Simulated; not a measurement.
# SrTe: a listed cell, distorted in several ways, part 2 of 2

How do energy, forces, pressure and gap of SrTe change under random distortions, further strains and shifts, distortions that keep the symmetry, other functionals? Each case is one self-consistent run.

DFT PBE, scalar-relativistic, plane waves, PAW. Earlier steps stand in the parts before.

### Step 8. Variant: occupations.method tetrahedron_uncorrected, width left out

input.yaml

```yaml
crystal:
  lattice:
    - [3.9802402926, 0.0, 0.0]
    - [0.0, 3.9802402926, 0.0]
    - [0.0, 0.0, 3.9802402926]
  atoms:
    - { symbol: Sr, position: [0.0, 0.0, 0.0] }
    - { symbol: Te, position: [0.5, 0.5, 0.5] }
basis:
  ecutwfc: 420
kpoints:
  mp_grid: { grid: [10, 10, 10] }
hamiltonian:
  xc: pbe
scf:
  occupations: { method: tetrahedron_uncorrected }
output:
  forces: true
  eigenvalues: true
  stress: true
```

Launch:

```bash
$ dft run input.yaml --threads 1 --pin off --max-ram 1331MiB --backend cpu --events-out ev --progress --plain --runs-dir out
```

The log of the run, shortened:

```text
Warning: RAYON_NUM_THREADS=1 ignored (pool sized by the plan → 1); use --threads N
[...]
Pseudopotentials: kind: paw
Pseudopotential: Sr, paw, valence charge 10, recommended cutoff 420 eV (normal), Sr.paw
Pseudopotential: Te, paw, valence charge 16, recommended cutoff 420 eV (normal), Te.paw
Functional definition: PBE
[...]
Crystal: 2 atoms, lattice volume = 63.056 Å³
Basis set: ecut = 420 eV, 1237 PW (Γ), exchange–correlation on 54×54×54 points (8 copies of the dense FFT grid, shifted against one another)
Bands: 17, of which v1, the nominal top of the filled ones, is band 13 counted from 1 (12 counted from 0)
Symmetry: 48 space group operations
Space group: Pm-3m (ITA 221), of the structure as read, at distance tolerance 4.0e-5 Å
k-points: 56 of 1000
[...]
SCF iter   1: F=—  HF=-10527.147636 eV  |F-HF|=—  |Δ(HF+E_count)|=         —  Δρ=1.20e-3  dr2=9.90e-4  ethr=1.77e-3  ⟨swp⟩=9.3  Hψ=6204  notcnv=0
[...]
SCF iter   6: F=-10527.150018 eV  HF=-10527.150018 eV  |F-HF|=2.73e-10  |Δ(HF+E_count)|=   1.29e-7  Δρ=1.29e-6  dr2=6.93e-10  ethr=1.20e-10  ⟨swp⟩=3.1  Hψ=4267  notcnv=0
[...]
SCF converged after 6 iterations
Free energy (F): -10527.150018 eV
[...]
E sigma→0 (E₀):  -10527.150018 eV
Fermi energy:    9.760431 eV
[...]
--- Forces (eV/Å), atoms counted from 1 ---
  atom   1  Sr    -0.00000000     0.00000000    -0.00000000
  atom   2  Te     0.00000000    -0.00000000     0.00000000
[...]
--- Stress (GPa, compression-positive) ---
        3.253655      -0.000000       0.000000
       -0.000000       3.253655       0.000000
        0.000000       0.000000       3.253655
  P = ⅓ Tr σ = 3.2537 GPa (32.537 kbar)
--- Band table (eV; the first three rows and the last of 56) ---
  k-point 0: bands = ["-26.3118", "-26.3118", "-26.3118", "-26.3090", "-26.3090", "-26.1026", "-8.0404", "-8.0404", "-8.0404", "-1.6595", "8.9873", "8.9873", "8.9873", "10.4570", "10.4570", "11.8835", "14.5339"]
[...]
```

Wall time 3.4 s (1 thread of an Arm CPU, shared host); peak memory 0.33 GiB.

```
    run     ending       energy change  pressure (GPa)  gap (eV)  force (eV/Å)  cycles   time
 step 7  converged                   0             3.3      0.35          0.00       6  3.5 s
variant  converged  0.0 meV/atom (σ→0)             3.3      0.35          0.00       6  3.4 s
```

The changed input (smearing) leaves the energy the same to the digits printed.

### Step 9. Functional and cell changed: LDA

What differs from the listed cell: strain xx, yy, zz, yz, xz, xy = -0.9, -0.9, -0.9, +0.0, +0.0, +0.0 %.

input.yaml

```yaml
crystal:
  lattice:
    - [4.0492851938, 0.0, 0.0]
    - [0.0, 4.0492851938, 0.0]
    - [0.0, 0.0, 4.0492851938]
  atoms:
    - { symbol: Sr, position: [0.0, 0.0, 0.0] }
    - { symbol: Te, position: [0.5, 0.5, 0.5] }
basis:
  ecutwfc: 420
kpoints:
  mp_grid: { grid: [10, 10, 10] }
hamiltonian:
  xc: lda
scf:
  occupations: { method: gaussian, width: 0.05 }
output:
  forces: true
  stress: true
  eigenvalues: true
```

Launch:

```bash
$ dft run input.yaml --threads 1 --pin off --max-ram 1331MiB --backend cpu --events-out ev --progress --plain --runs-dir out
```

The log of the run, shortened:

```text
Warning: RAYON_NUM_THREADS=1 ignored (pool sized by the plan → 1); use --threads N
[...]
Pseudopotentials: kind: paw
Pseudopotential: Sr, paw, valence charge 10, recommended cutoff 420 eV (normal), Sr.paw
Pseudopotential: Te, paw, valence charge 16, recommended cutoff 420 eV (normal), Te.paw
Functional definition: SPW92
[...]
Crystal: 2 atoms, lattice volume = 66.395 Å³
Basis set: ecut = 420 eV, 1309 PW (Γ)
Bands: 17, of which v1, the nominal top of the filled ones, is band 13 counted from 1 (12 counted from 0)
Symmetry: 48 space group operations
Space group: Pm-3m (ITA 221), of the structure as read, at distance tolerance 4.0e-5 Å
k-points: 56 of 1000
[...]
SCF iter   1: F=—  HF=-10274.630437 eV  |F-HF|=—  |Δ(HF+E_count)|=         —  Δρ=4.55e-3  dr2=4.49e-3  ethr=1.77e-3  ⟨swp⟩=9.3  Hψ=6276  notcnv=0
[...]
SCF iter   6: F=-10274.630618 eV  HF=-10274.630618 eV  |F-HF|=1.08e-8  |Δ(HF+E_count)|=   1.87e-8  Δρ=6.00e-6  dr2=3.39e-8  ethr=3.85e-10  ⟨swp⟩=8.0  Hψ=5070  notcnv=0
[...]
SCF converged after 6 iterations
Free energy (F): -10274.630618 eV
[...]
E sigma→0 (E₀):  -10274.630618 eV
Entropy (-TS):   -0.000000 eV (-0.000 meV/atom)
Fermi energy:    8.930333 eV
[...]
--- Forces (eV/Å), atoms counted from 1 ---
  atom   1  Sr    -0.00000000     0.00000000    -0.00000000
  atom   2  Te     0.00000000    -0.00000000     0.00000000
[...]
--- Stress (GPa, compression-positive) ---
       -2.386837       0.000000       0.000000
       -0.000000      -2.386837       0.000000
        0.000000       0.000000      -2.386837
  P = ⅓ Tr σ = -2.3868 GPa (-23.868 kbar)
--- Band table (eV; the first three rows and the last of 56) ---
  k-point 0: bands = ["-27.1362", "-27.1362", "-27.1362", "-27.1331", "-27.1331", "-27.0476", "-8.9997", "-8.9997", "-8.9997", "-2.4751", "8.0418", "8.0418", "8.0418", "9.5345", "9.5345", "10.3733", "13.4167"]
[...]
```

Wall time 3.5 s (1 thread of an Arm CPU, shared host); peak memory 0.33 GiB.

### Step 10. A further run, with the input changed

Edit input.yaml of step 9 so:

```diff
@@ -15,6 +15,7 @@
 scf:
-  occupations: { method: gaussian, width: 0.05 }
+  occupations: { method: fixed }
+  max_iter: 80
 output:
   forces: true
+  eigenvalues: true
   stress: true
-  eigenvalues: true
```

Launch:

```bash
$ dft run input.yaml --threads 1 --pin off --max-ram 1331MiB --backend cpu --events-out ev --progress --plain --runs-dir out
```

The log of the run, shortened:

```text
Warning: RAYON_NUM_THREADS=1 ignored (pool sized by the plan → 1); use --threads N
[...]
Pseudopotentials: kind: paw
Pseudopotential: Sr, paw, valence charge 10, recommended cutoff 420 eV (normal), Sr.paw
Pseudopotential: Te, paw, valence charge 16, recommended cutoff 420 eV (normal), Te.paw
Functional definition: SPW92
[...]
Crystal: 2 atoms, lattice volume = 66.395 Å³
Basis set: ecut = 420 eV, 1309 PW (Γ)
Bands: 17, of which v1, the nominal top of the filled ones, is band 13 counted from 1 (12 counted from 0)
Symmetry: 48 space group operations
Space group: Pm-3m (ITA 221), of the structure as read, at distance tolerance 4.0e-5 Å
k-points: 56 of 1000
[...]
SCF iter   1: F=—  HF=-10274.630637 eV  |F-HF|=—  |Δ(HF+E_count)|=         —  Δρ=4.54e-3  dr2=4.46e-3  ethr=1.77e-3  ⟨swp⟩=6.3  Hψ=4941  notcnv=0  defer=89
[...]
SCF iter   6: F=-10274.630618 eV  HF=-10274.630618 eV  |F-HF|=9.66e-10  |Δ(HF+E_count)|=   2.59e-8  Δρ=4.52e-6  dr2=1.69e-8  ethr=3.85e-10  ⟨swp⟩=10.1  Hψ=5951  notcnv=0
[...]
SCF converged after 6 iterations
Free energy (F): -10274.630618 eV
[...]
E sigma→0 (E₀):  -10274.630618 eV
Fermi energy:    8.774463 eV
[...]
--- Forces (eV/Å), atoms counted from 1 ---
  atom   1  Sr    -0.00000000     0.00000000    -0.00000000
  atom   2  Te     0.00000000    -0.00000000     0.00000000
[...]
--- Stress (GPa, compression-positive) ---
       -2.386821      -0.000000       0.000000
       -0.000000      -2.386821       0.000000
        0.000000       0.000000      -2.386821
  P = ⅓ Tr σ = -2.3868 GPa (-23.868 kbar)
--- Band table (eV; the first three rows and the last of 56) ---
  k-point 0: bands = ["-27.1362", "-27.1362", "-27.1362", "-27.1332", "-27.1332", "-27.0475", "-8.9996", "-8.9996", "-8.9996", "-2.4751", "8.0417", "8.0417", "8.0417", "9.5345", "9.5345", "10.3733", "13.4167"]
[...]
```

Wall time 3.6 s (1 thread of an Arm CPU, shared host); peak memory 0.32 GiB.

### Step 11. A look at that input

This run ends as converged. That alone doesn't make the input a sound one.

Fixed occupations are right only where a gap separates filled from empty bands at every k-point. This system has one (0.31 eV on the mesh), so they are sound here.

The occupations need no remedy; a run with other occupations serves as a check.

```
    run     ending       energy change  pressure (GPa)  gap (eV)  force (eV/Å)  cycles   time
 step 9  converged                   0            -2.4      0.31          0.00       6  3.5 s
altered  converged  0.0 meV/atom (σ→0)            -2.4      0.31          0.00       6  3.6 s
```

The changed input (smearing) leaves the energy the same to the digits printed.

### Step 12. Random moves and strain, cell strained

The change: strain xx, yy, zz, yz, xz, xy = -3.2, -3.8, -3.6, +0.0, -0.3, -0.5 %; atoms moved by 0.03 Å root mean square, at most 0.03 Å.

input.yaml

```yaml
crystal:
  lattice:
    - [3.9554266424, -0.02043958, -0.0114052856]
    - [-0.02043958, 3.9319620046, 0.0009402207]
    - [-0.0114052856, 0.0009402207, 3.9402195949]
  atoms:
    - { symbol: Sr, position: [-0.0027422286, -0.0067222516, 0.0010665581] }
    - { symbol: Te, position: [0.5027422286, 0.5067222516, 0.4989334419] }
basis:
  ecutwfc: 420
kpoints:
  mp_grid: { grid: [10, 10, 10] }
hamiltonian:
  xc: pbe
scf:
  occupations: { method: gaussian, width: 0.05 }
output:
  forces: true
  stress: true
  eigenvalues: true
  write_density: true
  write_potential: true
  elf: true
  volumetric_format: npy
```

Launch:

```bash
$ dft run input.yaml --threads 1 --pin off --max-ram 1331MiB --backend cpu --events-out ev --progress --plain --runs-dir out
```

The log of the run, shortened:

```text
Warning: RAYON_NUM_THREADS=1 ignored (pool sized by the plan → 1); use --threads N
[...]
Pseudopotentials: kind: paw
Pseudopotential: Sr, paw, valence charge 10, recommended cutoff 420 eV (normal), Sr.paw
Pseudopotential: Te, paw, valence charge 16, recommended cutoff 420 eV (normal), Te.paw
Functional definition: PBE
[...]
Crystal: 2 atoms, lattice volume = 61.278 Å³
Basis set: ecut = 420 eV, 1211 PW (Γ), exchange–correlation on 54×54×54 points (8 copies of the dense FFT grid, shifted against one another)
Bands: 17, of which v1, the nominal top of the filled ones, is band 13 counted from 1 (12 counted from 0)
Symmetry: 1 space group operations
Space group: P1 (ITA 1), of the structure as read, at distance tolerance 3.9e-5 Å
k-points: 504 of 1000 (time reversal used)
[...]
SCF iter   1: F=—  HF=-10527.100353 eV  |F-HF|=—  |Δ(HF+E_count)|=         —  Δρ=1.24e-3  dr2=1.28e-3  ethr=1.77e-3  ⟨swp⟩=9.2  Hψ=56408  notcnv=0
[...]
SCF iter   6: F=-10527.101989 eV  HF=-10527.101989 eV  |F-HF|=1.17e-9  |Δ(HF+E_count)|=   1.01e-7  Δρ=2.26e-6  dr2=2.44e-9  ethr=2.52e-10  ⟨swp⟩=9.9  Hψ=69739  notcnv=0
[...]
SCF converged after 6 iterations
Free energy (F): -10527.101989 eV
[...]
E sigma→0 (E₀):  -10527.101989 eV
Entropy (-TS):   -0.000000 eV (-0.000 meV/atom)
Fermi energy:    10.315519 eV
[...]
--- Forces (eV/Å), atoms counted from 1 ---
  atom   1  Sr     0.04737614     0.10265524    -0.01471221
  atom   2  Te    -0.04739387    -0.10269583     0.01471873
[...]
--- Stress (GPa, compression-positive) ---
        4.419304       0.147317       0.059755
        0.147317       5.050985      -0.009224
        0.059755      -0.009224       4.844736
  P = ⅓ Tr σ = 4.7717 GPa (47.717 kbar)
--- Band table (eV; the first three rows and the last of 504) ---
  k-point 0: bands = ["-25.9658", "-25.9653", "-25.9638", "-25.9629", "-25.9611", "-25.6663", "-7.6088", "-7.6068", "-7.6061", "-1.4021", "9.3258", "9.3762", "9.3880", "10.7595", "10.7913", "12.4510", "14.9374"]
[...]
```

Run time: 73 s. Hardware: 1 thread of an Arm CPU, shared host; peak memory 0.74 GiB.

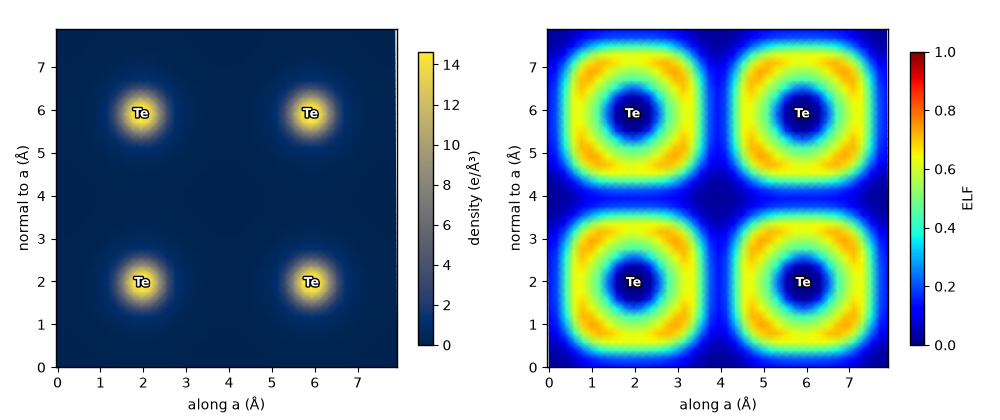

Density (left) and ELF (right) in a lattice plane of the grid's cell (edges 3.96 and 3.94 Å, at 0.507 of the third edge), which holds Te. Only atoms in the plane are labelled; the density scale stops at 14.64 e/Å³. Both are smooth fields of the valence electrons: close to the nuclei they are not physical.

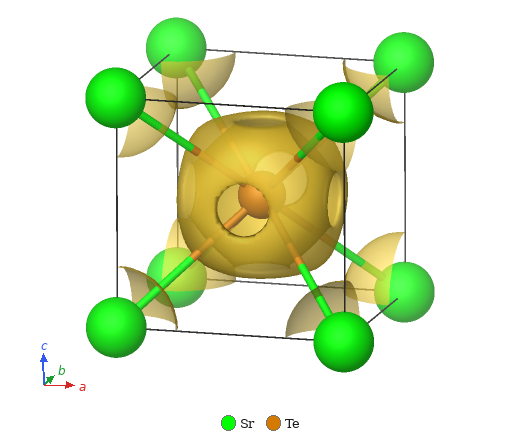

Surface of ELF = 0.68, drawn in one cell.

The highest ELF values outside the cores: 0.74 beside Te, off the lines to its neighbours, 1.4 Å from Te.

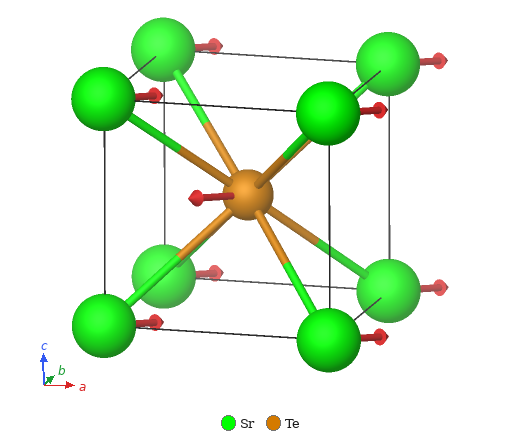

The distorted cell with the forces as red arrows; the longest stands for 0.11 eV/Å.

### Step 13. All points side by side

This closing draws on all 2 parts.

```
step                                    case  energy (meV/atom)  pressure (GPa)  largest force (eV/Å)  gap on the mesh (eV)
   2    a distortion that keeps the symmetry               +0.0             1.5                  0.00                  0.42
   5         a change within the space group               -4.5             0.7                  0.00                  0.45
   7         a change within the space group              +18.2             3.3                  0.00                  0.35
   9        functional and cell changed: LDA                n/a            -2.4                  0.00                  0.31
  12  random moves and strain, cell strained              +42.2             4.8                  0.11                  0.27
```

Energies are counted from step 2, with the smearing taken to zero. Other atoms or functionals have another zero of energy (n/a). 

What this shows: Among the distorted cells of the listed formula and level the largest force, 0.11 eV/Å, comes in step 12, shared by 2 atoms. The pressure is 4.8 GPa in the smallest cell and 0.7 GPa in the largest; between them shape and moved atoms count too. Among the distorted cells of the listed formula and level the gap runs from 0.27 eV to 0.45 eV. These runs have no spin-orbit coupling; with Te it would split and shift bands.

The gaps are Kohn-Sham values of a semilocal functional, not quasiparticle or optical gaps. Such gaps usually fall short of the measured ones; spin-orbit coupling, left out here, narrows gaps with Te, so the two errors partly cancel.
